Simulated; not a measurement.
# Fermi surface of Rb3Cd in space group Fm-3m

```
Rb Cd
1.0
     0.00000    5.00101    5.00101
     5.00101    0.00000    5.00101
     5.00101    5.00101    0.00000
Rb Cd
3 1
Direct
  0.25000 0.25000 0.25000
  0.75000 0.75000 0.75000
  0.50000 0.50000 0.50000
  0.00000 0.00000 0.00000
```

All numbers here come from DFT PBEsol, scalar-relativistic, plane waves, PAW; levels and slopes on a dense k mesh at the converged density. No spin polarisation. k mesh for the levels: 20×20×20. The geometry was not relaxed. The cell comes from a database of computed structures, not from a measurement.

Part 1: The sheets

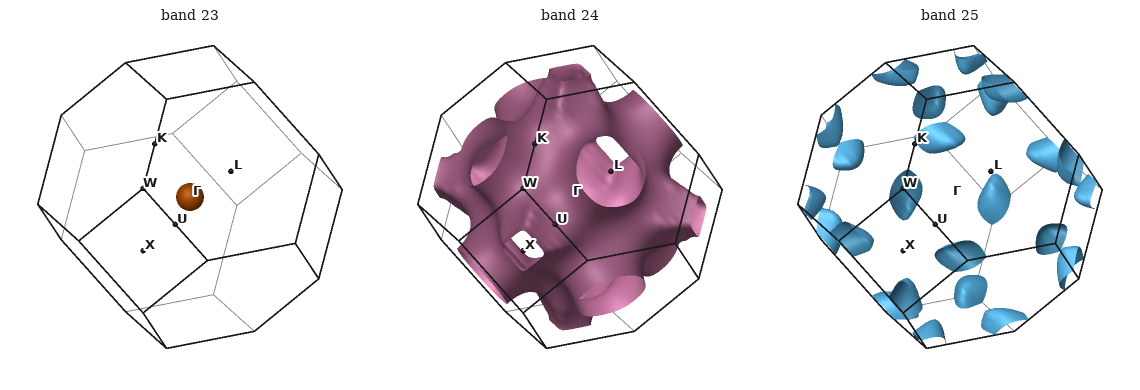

Computed Fermi surface of this crystal. Each panel holds one band. The brighter face of a sheet looks towards empty states.

Q: Describe the Fermi surface sheet by sheet.

A: Three bands cross the Fermi level; this is a three-dimensional metal.

Band 23: one hole pocket centred at Γ, no more than about three mesh steps wide (0.12 % of the zone).
Band 24: a sheet that is open in all directions, neither an electron nor a hole pocket (the band is filled at W and empty at Γ, X and L).
Band 25: six electron pockets centred at W (each 0.62 % of the zone).
A pocket cut by a face of the zone is counted once with the part on the opposite face.

Part 2: Cuts and bands

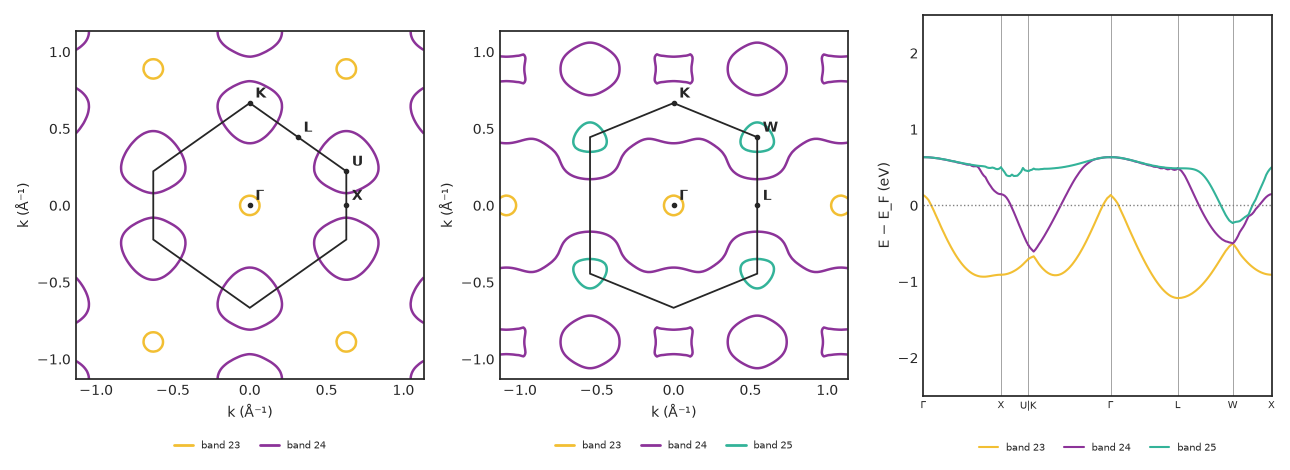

This crystal: cuts through the Fermi surface in the plane through Γ, X and L and the plane through Γ, L and W, and the bands that cross the Fermi level.

Q: For each band, read its level at the labelled points (eV from the Fermi level).

A:
```
   band      Γ      X      L      W
band 23  +0.13  −0.91  −1.22  −0.50
band 24  +0.63  +0.15  +0.49  −0.50
band 25  +0.63  +0.50  +0.49  −0.23
```

Negative values are filled states.

Part 3: Weight on the atoms

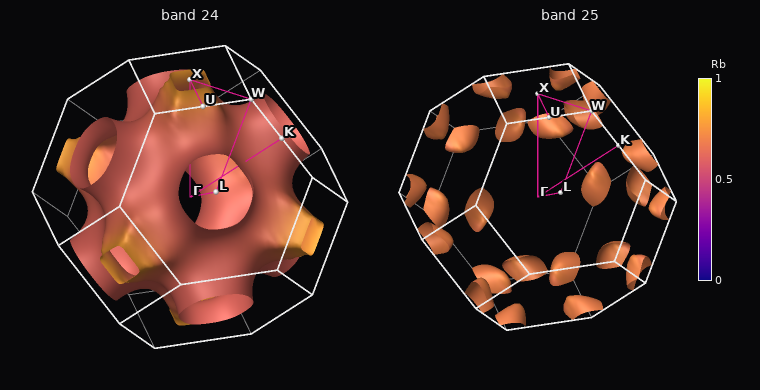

Fermi surface of this crystal (the two sheets of greatest area among three bands), coloured by the weight of the states on Rb (Voronoi cells).

Q: On which elements do the states at the Fermi level lie?

A: Band 24: Rb (64 %) and Cd (36 %). Band 25: Rb (70 %) and Cd (30 %).

Part 4: Speeds

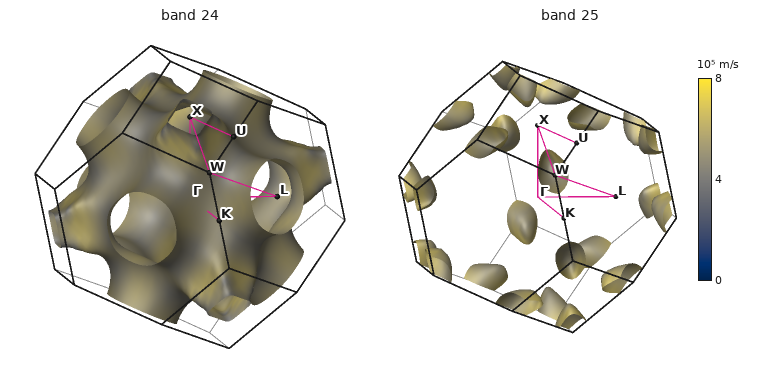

Fermi surface of this crystal (the two sheets of greatest area among three bands), coloured by the Fermi speed.

Q: How fast are the electrons on each sheet?

A: Band 24: 4.3 to 6.0 × 10⁵ m/s over most of the sheet, 5.0 × 10⁵ m/s on average over states. Band 25: 4.7 to 6.3 × 10⁵ m/s over most of the sheet, 5.4 × 10⁵ m/s on average over states.

Q: Which of these bands adds most to the density of states at the Fermi level?

A: Band 24, with 2.0 of 2.7 states/eV per cell.

Spin-orbit coupling is left out; with Rb and Cd it can split, shift or remove sheets. Necks and pockets thinner than about two mesh steps aren't resolved, so separate pockets may in truth be joined.

Cost: 71 s on 1 thread of Arm Neoverse V2, with other jobs on the host, peak memory 1.1 GiB.
